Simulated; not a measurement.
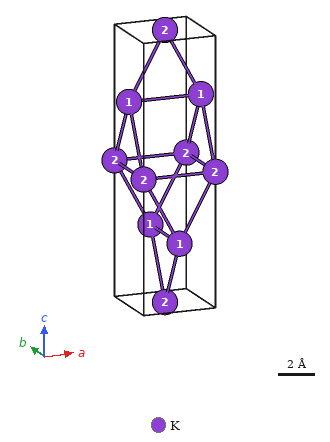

**Figure 1.** The structure (ball-and-stick view of the cell 2 times as large as that of the calculation, set on its symmetry axes, seen slightly off an axis; atoms are numbered from 1 in the order of the input).

## Single-point calculation, with input and output: K

System: K (2 atoms in the cell).
Method: DFT PBE, scalar-relativistic, plane waves, PAW, no spin polarisation.

The structure derives from a Materials Project entry. It belongs to a series of runs on one base structure; here: as before, with the keys of group task set back to the reference's. Figures and captions count atoms from 1; the log counts them from 0 in places.

**Input**
```yaml
crystal:
  lattice:
    - [-2.2081090471, 2.2081090471, 8.0458679461]
    - [2.2081090471, -2.2081090471, 8.0458679461]
    - [2.2081090471, 2.2081090471, -8.0458679461]
  atoms:
    - { symbol: K, position: [0.25, 0.75, 0.5] }
    - { symbol: K, position: [0.5, 0.5, 0.0] }
basis:
  ecutwfc: 420
kpoints:
  mp_grid: { kspacing: 0.75 }
hamiltonian:
  xc: pbe
scf:
  occupations: { method: gaussian }
  max_iter: 40
output:
  forces: true
  stress: true
  eigenvalues: true
```

Run on 1 thread of an x86-64 CPU, shared host.

Launched with:
```bash
dft run input.yaml --threads 1 --pin off --max-ram 1331MiB --backend cpu --events-out ev --progress --plain --runs-dir out
```

**What the program printed**
```
basis.fft_grid_basis auto: the FFT boxes are laid along the combinations [[1, 0, 1], [0, 1, 1], [0, 0, 1]] of the cell's own vectors, 4.416, 4.416 and 8.631 Å long. The dense box has 30×30×60 points. Along the cell's own vectors, as sized, it would have 60×60×60, 4.00 times as many. Of the 16 symmetry operations that the crystal satisfies within crystal.symmetry.tolerance (time reversal apart; of a slab, those that keep its plane) the dense box along the cell's own vectors carries 16, and the one as laid loses 14 of those. basis.fft_grid_basis: typed keeps the cell's own vectors: state it where this run's energies or levels are differenced outside the engine with another run's, or held beside a run that keeps those vectors.
Engine: dft, x86_64-unknown-linux-gnu
Pseudopotentials: kind: paw
Pseudopotential: K, paw, valence charge 9, recommended cutoff 420 eV (normal), K.paw
Functional definition: PBE
  parameter kappa = 0.804
  parameter beta = 0.06672455060314922
  exchange = pbe_x(kappa = kappa, mu = beta*pi^2/3)
  correlation = pbe_c(beta = beta)
Crystal: 2 atoms, lattice volume = 156.918 Å³
Basis set: ecut = 420 eV, 3091 PW (Γ), FFT grids on a1+a3, a2+a3, a3, exchange–correlation on 60×60×120 points (8 copies of the dense FFT grid, shifted against one another)
Bands: 13, of which v1, the nominal top of the filled ones, is band 9 counted from 1 (8 counted from 0)
Symmetry: 16 space group operations
Space group: I41/amd (ITA 141), of the structure as read, at distance tolerance 5.4e-5 Å
k-points: 6 of 27
Non-local potential: K, projectors of the file, l = 0: 3, l = 1: 2, l = 2: 2
PAW form: soft (Blöchl's): semilocal exchange-correlation on the pseudo side does not see the compensation charge
PAW one-centre angular grid: K, 110 points (default); XC on 64 Gauss nodes
Initial density: superposition of atomic densities (neutral atoms: chi_scale 0, normalization atom), corrected by the library's trained network
Initial wavefunctions: pseudopotential atomic-orbital guess
Functional: x = pbe(κ = 0.804, μ = 0.2195149727645171), c = pbe(β = 0.06672455060314922)
SCF iter   1: F=—  HF=-3075.453631 eV  |F-HF|=—  |Δ(HF+E_count)|=         —  Δρ=6.57e-4  dr2=1.38e-3  ethr=1.77e-3  ⟨swp⟩=6.0  Hψ=509  notcnv=0
preconditioner: auto → Resta (q_TF=auto, 1.902 Å⁻¹)  ε∞=3.7  [insulator: Δε(μ)=0.244 eV  Ē_g=2.538 eV  σ=0.100 eV  W_gap=0.75  n_scr=20 (ndim 8)  ℏωp=4.2 eV  f_vac=0.000  D(μ)=2.71/eV (n_scr^D=12)  ε∞_Penn≈3.7]
SCF iter   2: F=—  HF=-3075.453198 eV  |F-HF|=—  |Δ(HF+E_count)|=   4.32e-4  Δρ=4.40e-4  dr2=7.44e-4  ethr=7.69e-6  ⟨swp⟩=1.7  Hψ=155  notcnv=0
SCF iter   3: F=—  HF=-3075.453731 eV  |F-HF|=—  |Δ(HF+E_count)|=   5.32e-4  Δρ=2.33e-4  dr2=1.07e-4  ethr=4.13e-6  ⟨swp⟩=2.2  Hψ=120  notcnv=0
SCF iter   4: F=—  HF=-3075.453722 eV  |F-HF|=—  |Δ(HF+E_count)|=   8.86e-6  Δρ=1.32e-4  dr2=3.58e-5  ethr=5.93e-7  ⟨swp⟩=1.3  Hψ=82  notcnv=0
SCF iter   5: F=—  HF=-3075.453717 eV  |F-HF|=—  |Δ(HF+E_count)|=   4.34e-6  Δρ=7.29e-5  dr2=5.55e-6  ethr=1.99e-7  ⟨swp⟩=2.0  Hψ=134  notcnv=0
SCF iter   6: F=—  HF=-3075.453715 eV  |F-HF|=—  |Δ(HF+E_count)|=   2.29e-6  Δρ=1.36e-5  dr2=1.87e-7  ethr=3.08e-8  ⟨swp⟩=2.0  Hψ=115  notcnv=0
SCF iter   7: F=-3075.453715 eV  HF=-3075.453715 eV  |F-HF|=5.41e-11  |Δ(HF+E_count)|=   7.31e-8  Δρ=6.21e-7  dr2=4.47e-10  ethr=5.56e-10  ⟨swp⟩=5.3  Hψ=337  notcnv=0
SCF 1 converged in 7 iterations: F = -3075.453715 eV  dr2 = 4.47e-10
  greatest PAW one-centre occupation: 0.988 electrons in one spin orbital (limit 2), on the K atom at site 1 (counted from 0), in its partial waves of l = 0
```

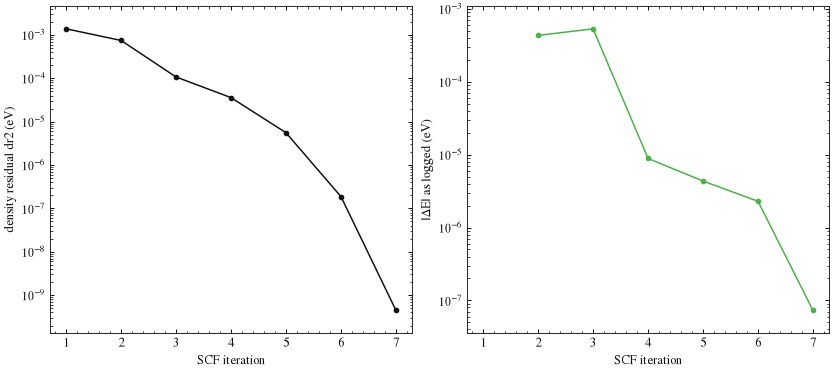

**Figure 2.** Convergence of the self-consistent field: density residual dr2 and size of the energy change against the SCF iteration. The residual falls at every step.

```
SCF converged after 7 iterations
Free energy (F): -3075.453715 eV
Harris-Foulkes:  -3075.453715 eV  (|F-HF|=5.41e-11)
Internal energy: -3075.440184 eV  (E = F + TS)
E sigma→0 (E₀):  -3075.446949 eV
Entropy (-TS):   -0.013531 eV (-6.766 meV/atom)
Fermi energy:    1.464578 eV
--- Per-component energies (eV) ---
  E_band       = -292.079931
  E_kinetic    = 504.166810
  E_local      = -1553.157510  (includes V_loc(G=0)·N_el)
  E_nonlocal   = 25.886477
  E_hartree    = 557.350436
  E_xc         = -267.371545
  E_vxc        = -325.888380  (∫ρ·V_xc dr)
  E_paw        = -1563.691210  (= ΣΔE_a)
  E_vpaw       = -57.788027  (= ΣTr[D̂ρ^β])
  E_aug_tail   = -0.000007  (compensation charges beyond the density's cutoff)
  E_ewald      = -778.623635
  E_smearing   = -0.013531  (= −TS)
  E_closure    = -0.000000  (closes the sum)
  Σ components = -3075.453715   (vs F -3075.453715, Δ=0.00e0)
--- Forces (eV/Å), atoms counted from 1 ---
  atom   1  K      0.00000000    -0.00000000     0.00000000
  atom   2  K      0.00000000     0.00000000     0.00000000
  max |Σ_I F_I| component: 2.17e-19 eV/Å
--- Stress (GPa, compression-positive) ---
        0.113556      -0.000000       0.000000
       -0.000000       0.113556       0.000000
        0.000000       0.000000      -0.417901
  P = ⅓ Tr σ = -0.0636 GPa (-0.636 kbar)
--- Band table (eV; the first three rows and the last of 6) ---
  k-point 0: bands = ["-30.7404", "-30.7369", "-14.2550", "-14.1908", "-14.1908", "-14.1882", "-14.1874", "-14.1874", "-0.5495", "1.7488", "1.9312", "4.6657", "4.6689"]
  k-point 1: bands = ["-30.7351", "-30.7334", "-14.2419", "-14.2363", "-14.2331", "-14.2329", "-14.2171", "-14.1919", "1.2682", "3.0392", "3.2042", "3.6826", "4.1189"]
  k-point 2: bands = ["-30.7376", "-30.7353", "-14.2463", "-14.2412", "-14.2281", "-14.1932", "-14.1880", "-14.1820", "0.4608", "1.9685", "2.9999", "3.2054", "3.6695"]
  k-point 5: bands = ["-30.7369", "-30.7360", "-14.2459", "-14.2370", "-14.2204", "-14.2055", "-14.1893", "-14.1808", "0.9924", "0.9956", "2.7867", "3.9790", "4.2513"]
```

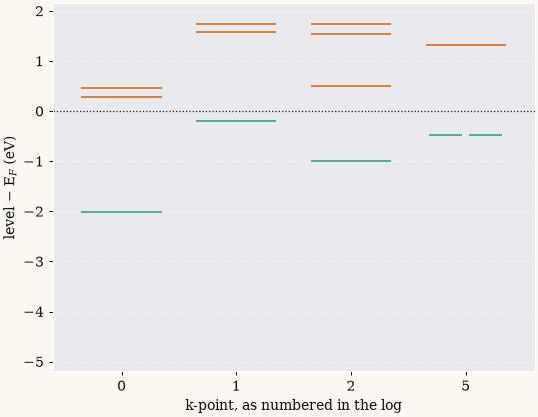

**Figure 3.** Kohn–Sham levels near the Fermi level (dotted) at the few k-points that the log prints; levels within 0.02 eV of each other stand side by side. The system is metallic on the full mesh.

**Key numbers**

- outcome: converged
- space group (tolerance 0.01 Å): I4₁/amd (141)
- electrons treated: 18
- free energy: −3075.4537 eV
- Fermi energy: 1.465 eV
- gap on the k-point mesh: none (metallic)
- pressure: −0.06 GPa
- largest force (length of the vector): under 0.001 eV/Å
- wall time: 1.5 s
- peak memory: 0.38 GiB
